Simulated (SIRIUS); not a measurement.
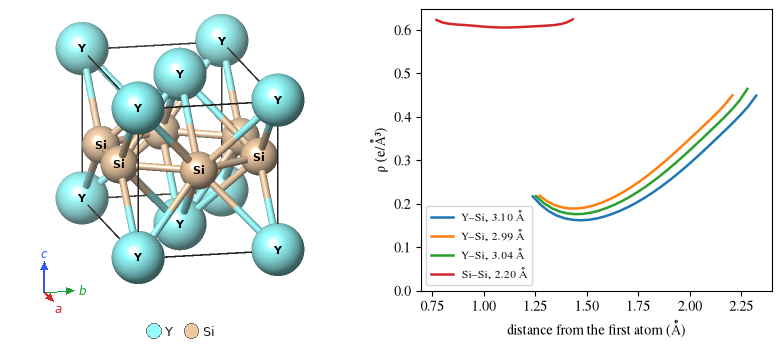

*YSi$_{2}$. Electron density along straight lines between neighbouring atoms. The curves leave out the atomic cores. The structure is drawn too.*

Space group P1; not relaxed (largest force 0.5 eV/Å).

All numbers below come from Kohn-Sham DFT of a periodic cell, PBE, all-electron FP-LAPW in SIRIUS.

The calculation's input:

```
{
  "control": {
    "processing_unit": "cpu",
    "std_evp_solver_name": "lapack",
    "gen_evp_solver_name": "lapack",
    "verbosity": 2,
    "print_forces": true,
    "ortho_rf": true,
    "use_second_variation": true,
    "rmt_max": 3.0,
    "num_bands_to_print": 24,
    "save_wf": true
  },
  "parameters": {
    "electronic_structure_method": "full_potential_lapwlo",
    "xc_functionals": ["XC_GGA_X_PBE", "XC_GGA_C_PBE"],
    "core_relativity": "dirac",
    "valence_relativity": "iora",
    "num_fv_states": 33,
    "smearing": "fermi_dirac",
    "smearing_width": 0.0018374661,
    "pw_cutoff": 21,
    "gk_cutoff": 3.96,
    "lmax_apw": 10,
    "lmax_rho": 8,
    "lmax_pot": 8,
    "num_mag_dims": 0,
    "auto_rmt": 0,
    "ngridk": [8, 8, 7],
    "shiftk": [0, 0, 0],
    "num_dft_iter": 80,
    "energy_tol": 1e-07,
    "density_tol": 1e-05,
    "use_symmetry": true
  },
  "settings": {"tol_ne": 1e-10},
  "iterative_solver": {"type": "exact"},
  "mixer": {"type": "anderson", "beta": 0.5, "max_history": 8},
  "unit_cell": {
    "lattice_vectors": [[7.2754455798, 0.0, 0.0], [-3.6377227899, 6.300720696, 0.0], [0.0, 0.0, 7.823466156]],
    "atom_types": ["Si", "Y"],
    "atom_files": {"Si": "Si.json", "Y": "Y.json"},
    "atoms": {
      "Si": [[0.667967, 0.328039, 0.498214], [0.337899, 0.658464, 0.499081]],
      "Y": [[-0.001084, 0.000828, 0.007045]]
    }
  }
}
```

Launched as:

```sh
OMP_NUM_THREADS=1 sirius.scf --input=sirius_start.json --output=start.json
OMP_NUM_THREADS=1 sirius.scf --input=sirius.json --output=output.json --task=1
```

Below, planes, directions and counts refer to the standardised cell (a = 6.67 Å, b = 3.85 Å, c = 4.14 Å, α = 90.00°, β = 90.00°, γ = 90.00°).

### Compare the contacts.

Y–Si (3.10 Å): ρ at the midpoint is about 0.17 e/Å³.
Y–Si (2.99 Å): ρ at the midpoint is about 0.19 e/Å³.
Y–Si (3.04 Å): the density is about 0.18 e/Å³ at the midpoint.
Si–Si (2.20 Å): ρ is about 0.61 e/Å³ halfway.

The PBE single point behind this (3 atoms in its input) needed 11 min on one thread of Arm Neoverse V1. The host was shared with other jobs, which can slow a run.
